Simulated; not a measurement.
**Single-point calculation of Ta₂O₅**

- system: Ta₂O₅ (7 atoms in the cell)
- method: DFT PBE, scalar-relativistic, plane waves, PAW, no spin polarisation

The structure derives from a Materials Project entry. It belongs to a series of runs on one base structure; here: band edges and mean potential of the bulk.

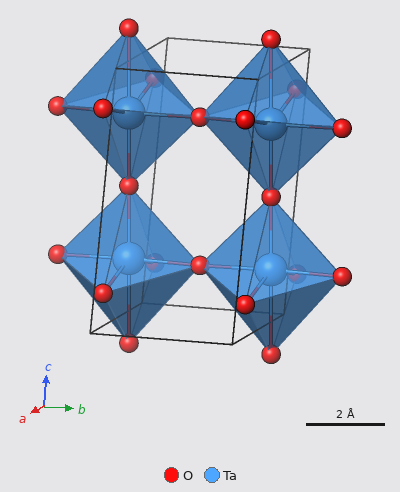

Figure 1. The structure as given in the input (polyhedral view of the cell of the calculation, seen slightly off an axis; polyhedra are completed across the faces of the cell). An atom can appear more than once, as a periodic image.

**The input**
```yaml
crystal:
  lattice:
    - [3.8661051939, 0.0, -0.0287691965]
    - [0.0, 3.8860398558, 0.0]
    - [-1.8795333801, 0.0, 6.5842561824]
  atoms:
    - { symbol: O, position: [0.6487856921, 0.5, 0.7966878051] }
    - { symbol: O, position: [0.3512143079, 0.5, 0.2033121949] }
    - { symbol: O, position: [0.1851660394, 0.0, 0.8700055349] }
    - { symbol: O, position: [0.8148339606, 0.0, 0.1299944651] }
    - { symbol: O, position: [0.5, 0.0, 0.5] }
    - { symbol: Ta, position: [0.6456676877, 0.0, 0.7910621654] }
    - { symbol: Ta, position: [0.3543323123, 0.0, 0.2089378346] }
basis:
  ecutwfc: 420
kpoints:
  mp_grid: { grid: [8, 8, 4] }
  band_path: { path: [VBM, CBM], npoints: 2 }
hamiltonian:
  xc: pbe
scf:
  occupations: { method: gaussian, width: 0.02 }
output:
  forces: true
  stress: true
  eigenvalues: true
  write_density: true
  write_potential: true
  elf: true
  volumetric_format: npy
```

Launched with:
```bash
dft run input.yaml --threads 4 --pin off --max-ram 9216MiB --backend cpu --events-out ev --progress --plain --runs-dir out
```

**What the program printed**
```
Engine: dft, x86_64-unknown-linux-gnu
Pseudopotentials: kind: paw
Pseudopotential: O, paw, valence charge 6, recommended cutoff 420 eV (normal), O.paw
Pseudopotential: Ta, paw, valence charge 13, recommended cutoff 420 eV (normal), Ta.paw
Functional definition: PBE
  parameter kappa = 0.804
  parameter beta = 0.06672455060314922
  exchange = pbe_x(kappa = kappa, mu = beta*pi^2/3)
  correlation = pbe_c(beta = beta)
Crystal: 7 atoms, lattice volume = 98.711 Å³
Basis set: ecut = 420 eV, 1955 PW (Γ), exchange–correlation on 54×54×96 points (8 copies of the dense FFT grid, shifted against one another)
Bands: 35, of which v1, the nominal top of the filled ones, is band 28 counted from 1 (27 counted from 0)
Symmetry: 4 space group operations
Space group: P2/m (ITA 10), of the structure as read, at distance tolerance 4.6e-5 Å
k-points: 90 of 256
Non-local potential: O, projectors of the file, l = 0: 2, l = 1: 2, l = 2: 1
Non-local potential: Ta, projectors of the file, l = 0: 3, l = 1: 2, l = 2: 2, l = 3: 1
PAW form: soft (Blöchl's): semilocal exchange-correlation on the pseudo side does not see the compensation charge
PAW one-centre angular grid: O, 110 points (default); XC on 64 Gauss nodes
PAW one-centre angular grid: Ta, 590 points (default); XC on 64 Gauss nodes
Initial density: superposition of atomic densities (neutral atoms: chi_scale 0, normalization atom), corrected by the library's trained network
Initial wavefunctions: pseudopotential atomic-orbital guess
Functional: x = pbe(κ = 0.804, μ = 0.2195149727645171), c = pbe(β = 0.06672455060314922)
SCF iter   1: F=—  HF=-22709.204052 eV  |F-HF|=—  |Δ(HF+E_count)|=         —  Δρ=3.59e-3  dr2=8.38e-3  ethr=1.77e-3  ⟨swp⟩=5.9  Hψ=13112  notcnv=0
preconditioner: auto → Resta (q_TF=auto, 2.482 Å⁻¹)  ε∞=5.4  [insulator: Δε(μ)=2.210 eV  Ē_g=11.285 eV  σ=0.020 eV  W_gap=1.00  n_scr=26 (ndim 8)  ℏωp=23.6 eV  f_vac=0.161  D(μ)=0.00/eV (n_scr^D=0)  ε∞_Penn≈5.4]
SCF iter   2: F=—  HF=-22709.203874 eV  |F-HF|=—  |Δ(HF+E_count)|=   1.78e-4  Δρ=1.52e-3  dr2=1.33e-3  ethr=1.50e-5  ⟨swp⟩=2.0  Hψ=5718  notcnv=0  defer=123
SCF iter   3: F=—  HF=-22709.204183 eV  |F-HF|=—  |Δ(HF+E_count)|=   3.08e-4  Δρ=7.97e-4  dr2=3.52e-4  ethr=2.38e-6  ⟨swp⟩=2.0  Hψ=4310  notcnv=0  defer=123
SCF iter   4: F=—  HF=-22709.204385 eV  |F-HF|=—  |Δ(HF+E_count)|=   2.03e-4  Δρ=3.10e-4  dr2=5.94e-5  ethr=6.29e-7  ⟨swp⟩=2.5  Hψ=5256  notcnv=0  defer=123
SCF iter   5: F=—  HF=-22709.203501 eV  |F-HF|=—  |Δ(HF+E_count)|=   8.84e-4  Δρ=1.04e-4  dr2=8.82e-6  ethr=1.06e-7  ⟨swp⟩=2.3  Hψ=5183  notcnv=0  defer=123
SCF iter   6: F=—  HF=-22709.203501 eV  |F-HF|=—  |Δ(HF+E_count)|=   7.46e-7  Δρ=2.03e-5  dr2=3.38e-7  ethr=1.57e-8  ⟨swp⟩=2.0  Hψ=4425  notcnv=0  defer=123
SCF iter   7: F=-22709.203502 eV  HF=-22709.203502 eV  |F-HF|=1.32e-8  |Δ(HF+E_count)|=   3.67e-7  Δρ=5.03e-6  dr2=2.37e-8  ethr=1.79e-10  ⟨swp⟩=14.1  Hψ=23466  notcnv=0
SCF 1 converged in 7 iterations: F = -22709.203502 eV  dr2 = 2.37e-8
  greatest PAW one-centre occupation: 0.999 electrons in one spin orbital (limit 2), on the Ta atom at site 6 (counted from 0), in its partial waves of l = 0
```

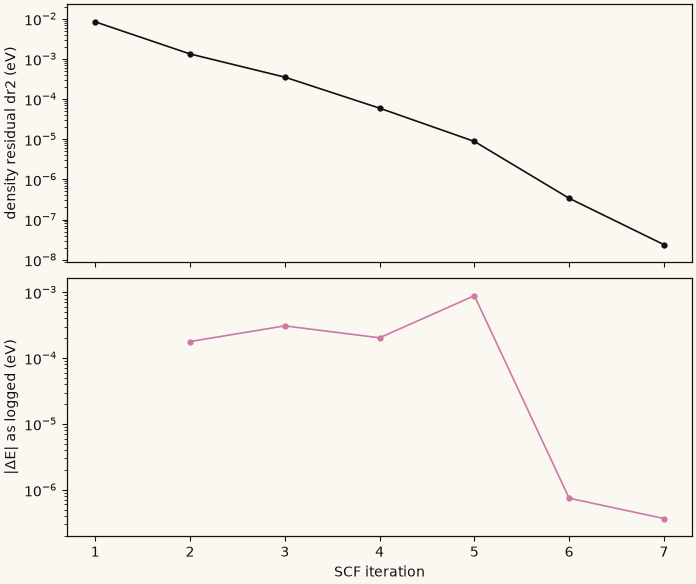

Figure 2. Convergence of the self-consistent field: density residual dr2 and size of the energy change against the SCF iteration. The residual falls at every step.

```
NSCF: frozen V_eff on 80 k-points
NSCF: frozen V_eff on 80 k-points
NSCF: frozen V_eff on 80 k-points
NSCF: frozen V_eff on 80 k-points
NSCF: frozen V_eff on 80 k-points
NSCF: frozen V_eff on 46 k-points
NSCF: frozen V_eff on 34 k-points
NSCF: frozen V_eff on 34 k-points
NSCF: frozen V_eff on 26 k-points
NSCF: frozen V_eff on 14 k-points
NSCF: frozen V_eff on 7 k-points
NSCF: frozen V_eff on 3 k-points
SCF converged after 7 iterations
Free energy (F): -22709.203502 eV
Harris-Foulkes:  -22709.203502 eV  (|F-HF|=1.32e-8)
Internal energy: -22709.203502 eV  (E = F + TS)
E sigma→0 (E₀):  -22709.203502 eV
Fermi energy:    7.950279 eV
--- Per-component energies (eV) ---
  E_band       = -559.931405
  E_kinetic    = 1598.335702
  E_local      = -4441.326007  (includes V_loc(G=0)·N_el)
  E_nonlocal   = 268.066436
  E_hartree    = 1646.858631
  E_xc         = -802.095940
  E_vxc        = -873.593543  (∫ρ·V_xc dr)
  E_paw        = -17584.247596  (= ΣΔE_a)
  E_vpaw       = -405.144830  (= ΣTr[D̂ρ^β])
  E_aug_tail   = 0.012386  (compensation charges beyond the density's cutoff)
  E_ewald      = -3394.807114
  E_smearing   = -0.000000  (= −TS)
  E_closure    = 0.000000  (closes the sum)
  Σ components = -22709.203502   (vs F -22709.203502, Δ=0.00e0)
--- Forces (eV/Å), atoms counted from 1 ---
  atom   1  O      0.00019703     0.00000000    -0.00004105
  atom   2  O     -0.00019703    -0.00000000     0.00004105
  atom   3  O      0.00009257     0.00000000    -0.00005113
  atom   4  O     -0.00009257    -0.00000000     0.00005113
  atom   5  O     -0.00000000     0.00000000    -0.00000000
  atom   6  Ta    -0.00019465     0.00000000     0.00060426
  atom   7  Ta     0.00019465    -0.00000000    -0.00060426
  max |Σ_I F_I| component: 1.08e-19 eV/Å
--- Stress (GPa, compression-positive) ---
        0.001093       0.000000      -0.012572
        0.000000      -0.000417      -0.000000
       -0.012572      -0.000000       0.000507
  P = ⅓ Tr σ = 0.0004 GPa (0.004 kbar)
--- Band table (eV; the first three rows and the last of 90) ---
  k-point 0: bands = ["-61.0128", "-61.0056", "-27.7633", "-27.5912", "-27.5394", "-27.5380", "-27.4081", "-27.3896", "-11.5204", "-10.7494", "-10.1467", "-10.0801", "-10.0598", "1.8501", "1.9285", "1.9924", "3.6958", "3.7213", "4.3040", "4.4580", "4.7402", "5.1086", "5.4133", "5.8324", "5.9279", "6.0614", "6.2284", "6.2592", "9.0960", "9.4732", "9.6282", "11.1004", "11.1632", "12.1407", "12.6009"]
  k-point 1: bands = ["-61.0126", "-61.0057", "-27.7355", "-27.5927", "-27.5686", "-27.5364", "-27.4067", "-27.3910", "-11.4431", "-10.7532", "-10.2722", "-10.1076", "-9.9849", "1.2127", "1.8991", "2.7712", "3.7521", "3.9490", "4.2474", "4.2745", "4.6461", "5.1540", "5.5223", "5.8932", "5.9304", "5.9604", "6.1375", "6.2031", "9.0773", "9.4946", "9.6150", "11.0325", "11.2623", "12.5446", "12.6032"]
  k-point 2: bands = ["-61.0125", "-61.0059", "-27.6901", "-27.6154", "-27.5942", "-27.5349", "-27.4050", "-27.3928", "-11.3518", "-10.7588", "-10.3887", "-10.1051", "-9.9613", "0.9717", "1.8187", "3.3044", "3.8247", "4.0215", "4.1761", "4.3173", "4.3999", "5.2046", "5.6908", "5.7966", "5.9391", "6.0123", "6.0353", "6.0878", "9.0603", "9.5144", "9.6046", "10.9605", "11.3581", "12.4943", "12.5716"]
  k-point 89: bands = ["-61.0080", "-61.0076", "-27.7443", "-27.7168", "-27.5988", "-27.5556", "-27.5074", "-27.5041", "-10.4901", "-10.1257", "-9.8693", "-8.6869", "-8.6730", "1.0524", "1.2313", "1.2893", "1.2925", "1.8489", "2.0047", "2.1125", "3.0802", "3.2311", "3.4778", "4.4187", "4.9030", "6.2294", "6.7332", "6.8402", "10.0326", "11.7685", "12.3387", "12.9221", "13.1775", "13.4394", "13.6671"]
```

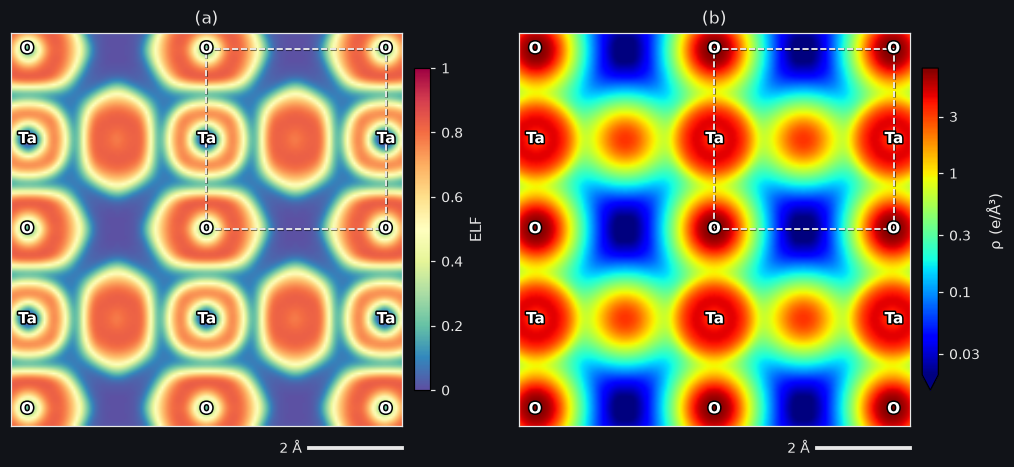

Figure 3. (a) ELF; (b) valence pseudo-density on the (010) plane of the conventional cell. The section cuts through O and Ta sites. Away from the nuclei the density in this plane falls to 0.02 e/Å³ at its lowest. The strong features right at Ta lie inside the PAW spheres (semicore, d or f shells) and say nothing about bonding. The fields are those of the smooth PAW valence density.

**Results in brief**

- outcome: converged
- space group (tolerance 0.01 Å): Cmmm (65)
- electrons treated: 56
- free energy: −22709.2035 eV
- Fermi energy: 7.950 eV
- gap on the k-point mesh: 2.22 eV
- gap on the band path: 2.22 eV
- pressure: 0.00 GPa
- largest force (length of the vector): 0.001 eV/Å
- hardware: 4 threads of Intel Xeon (Sapphire Rapids), 16 GiB of memory available, shared host
- wall time: 18 s (CPU time 67 s)
- peak memory: 0.61 GiB

Spin–orbit coupling is left out, which matters for Ta.
